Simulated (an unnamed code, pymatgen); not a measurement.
# Lattice constants of Be: measured and computed

Beryllium, hexagonal, space group P6₃/mmc (No. 194); a = 2.285 Å and c = 3.584 Å, as measured (Acta Crystallographica, Section B 40, 169 (1984)). The cell and the atoms were relaxed at zero pressure with eight functionals in the unnamed code.

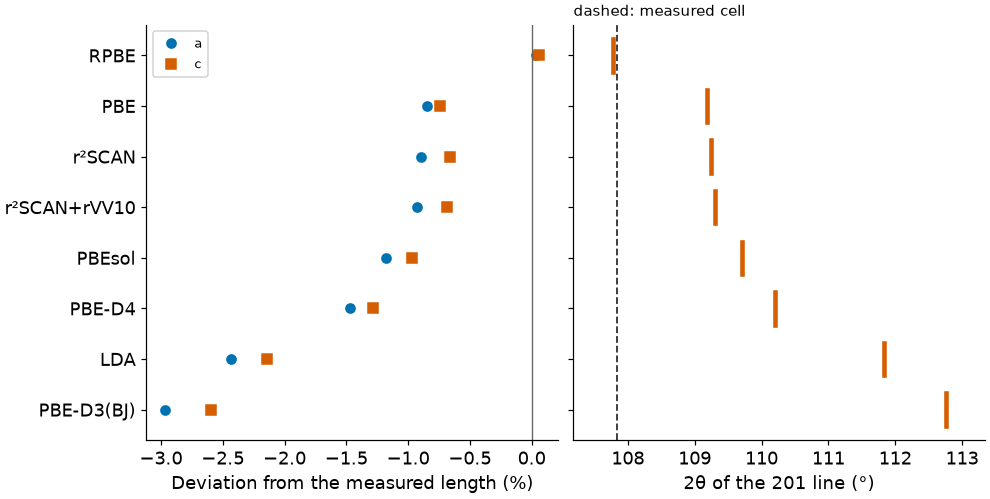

The volume deviates by −8.3 % with PBE-D3(BJ), the smallest cell, to +0.1 % with RPBE, the largest. LDA, PBEsol and PBE follow in their usual order: LDA binds most strongly, PBE least. The dispersion correction in PBE-D3(BJ) makes the cell's volume 6.0 % smaller than with PBE alone. In a powder pattern that matters: with Cu Kα radiation (1.5418 Å) the (201) line stands at 107.84° for the measured cell and between 107.78° and 112.75° for the computed ones. The computed cells leave out thermal expansion and zero-point motion, which usually make a real cell slightly larger; the temperature of the measurement isn't recorded.

| functional | a (Å) | c (Å) | volume (%) |
| --- | --- | --- | --- |
| measured | 2.285 | 3.584 |  |
| PBE-D3(BJ) | 2.217 | 3.491 | −8.3 |
| LDA | 2.230 | 3.507 | −6.9 |
| PBE-D4 | 2.252 | 3.538 | −4.2 |
| PBEsol | 2.258 | 3.549 | −3.3 |
| r²SCAN+rVV10 | 2.264 | 3.560 | −2.5 |
| r²SCAN | 2.265 | 3.561 | −2.4 |
| PBE | 2.266 | 3.558 | −2.4 |
| RPBE | 2.286 | 3.586 | +0.1 |

Measured cost of the runs behind these results (Be), all on 3 threads of Intel Xeon at 2.80GHz (Skylake/Cascade Lake), shared host:

| program | run | level | atoms | k-mesh | cutoff | wall time |
| --- | --- | --- | --- | --- | --- | --- |
| pymatgen | X-ray powder pattern | – | – | – | – | 2.9 s |
| unnamed code | cell relaxation | PBE | 2 | 16×16×9 | 420 eV | 8.5 s |
| unnamed code | cell relaxation | LDA | 2 | 16×16×9 | 420 eV | 7.4 s |
| unnamed code | cell relaxation | PBEsol | 2 | 16×16×9 | 420 eV | 7 s |
| unnamed code | cell relaxation | PBE-D3(BJ) | 2 | 16×16×9 | 420 eV | 7.7 s |
| unnamed code | cell relaxation | PBE-D4 | 2 | 16×16×9 | 420 eV | 9.9 s |
| unnamed code | cell relaxation | RPBE | 2 | 16×16×9 | 420 eV | 3.1 s |
| unnamed code | cell relaxation | r2SCAN | 2 | 16×16×9 | 500 eV | 6.6 s |
| unnamed code | cell relaxation | r2SCAN+rVV10 | 2 | 16×16×9 | 500 eV | 9.2 s |
